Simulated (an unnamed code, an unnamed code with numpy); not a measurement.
## CdS (Greenockite): pressure against V/V0, fitted and tested on a withheld row

The database entry behind the starting cell differs from later determinations by our own check (about 0.35 % long), so it need not match the best structure at ambient conditions.

System: CdS (Greenockite), 2 Cd and 2 S in the cell, space group P6_3mc. Cell as run: a = 4.165, b = 4.165, c = 6.767 Å, angles 90.0, 90.0, 120.0°, 4 atoms. From the study “CdS (Greenockite): band edges against volume”.

Method: DFT r2SCAN, scalar-relativistic, plane waves, PAW; PAW set soft_1 (unnamed code). Settings shared by all rows: cutoff 500 eV, 6×6×4 k-mesh. A parabola through the 5 volumes nearest rest with the conduction minimum at Γ gives dE_g/dlnV = -2.45 eV at V/V0 = 1, and the pressures give a bulk modulus of 61 GPa there, so the gap moves by 40 meV/GPa. Semilocal functionals usually give gaps that are too small, and light masses that are too light along with them. Spin–orbit coupling is left out, which can shift and split bands of the heavier elements.

Results; the value marked ? is withheld:

```csv
V/V0,pressure (GPa)
0.88,10.25
0.91,7.02
0.94,4.29
0.96,2.70
0.98,?
1,0.00
1.02,-1.14
1.04,-2.17
1.06,-3.09
```

Q: What pressure should the row at V/V0 = 0.98 hold? Fit a suitable law to the other rows.

**Law.** The bulk modulus is B = −dP/d ln V, and it changes with volume, so the pressure is fitted as a parabola in u = ln(V/0.98). In symbols, P = c0 + c1 u + c2 u², with pressure in GPa.

**Fit.** Least squares on 8 rows gives c0 = 1.2623, c1 = -66.9131 and c2 = 151.56.

```csv
V/V0,u,computed,fit,computed − fit
0.88,-0.10763,10.25,10.220,0.030
0.91,-0.074108,7.02,7.053,-0.033
0.94,-0.041673,4.29,4.314,-0.024
0.96,-0.020619,2.70,2.706,-0.006
1,0.020203,0.00,-0.028,0.028
1.02,0.040005,-1.14,-1.172,0.032
1.04,0.059423,-2.17,-2.179,0.009
1.06,0.078472,-3.09,-3.055,-0.035
```

At V = 0.98, where u = 0, the slope gives B = −dP/d ln V = 66.9 GPa. The fit crosses zero pressure at u = 0.0197, V = 0.9995.

**Prediction.** At V/V0 = 0.98, u = 0, so the law predicts 1.262 GPa. The computed value is 1.28 GPa, 0.018 above the prediction. The row lies between fitted rows, so this is an interpolation. The miss is smaller than the rms residual of the fit, 0.027.

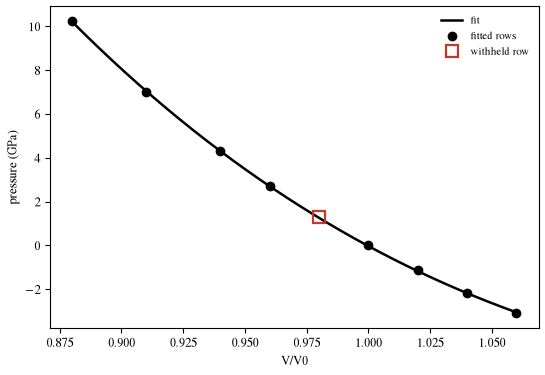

The rows, the fitted law and the withheld row.

Wall times in the study that this comes from, which may hold more runs than are used here (unnamed code, r2SCAN, CdS, 4 atoms, k-mesh 6×6×4, cutoff 500 eV), all on 8 threads of Arm Neoverse V2, shared host:

| run | dense mesh | runs | wall time |
| --- | --- | --- | --- |
| SCF | – | 1 | 2.6 s |
| cell relaxation | – | 11 | 4.3 to 9.4 s each |
| SCF, dense-mesh levels and bands, from a saved state | 12×12×6 | 9 | 7.5 to 9 s each |
| SCF and states at listed k-points, from a saved state | – | 9 | 7.3 to 8.5 s each |

Each time is that of one step. Some steps read the files of earlier runs, which need not all be listed here.

[Launcher and loader lines and one remark on files are left out of these logs.]

[Logs are printed without paths, hosts, clocks, repeated set-up lines and the standing remarks that a program may print on its own settings, such as how far it seeks lower states.]

[Hosts, paths, dates, database ids (printed as entryN), source tags and the programs' standing remarks are cut or masked in the printed files.]
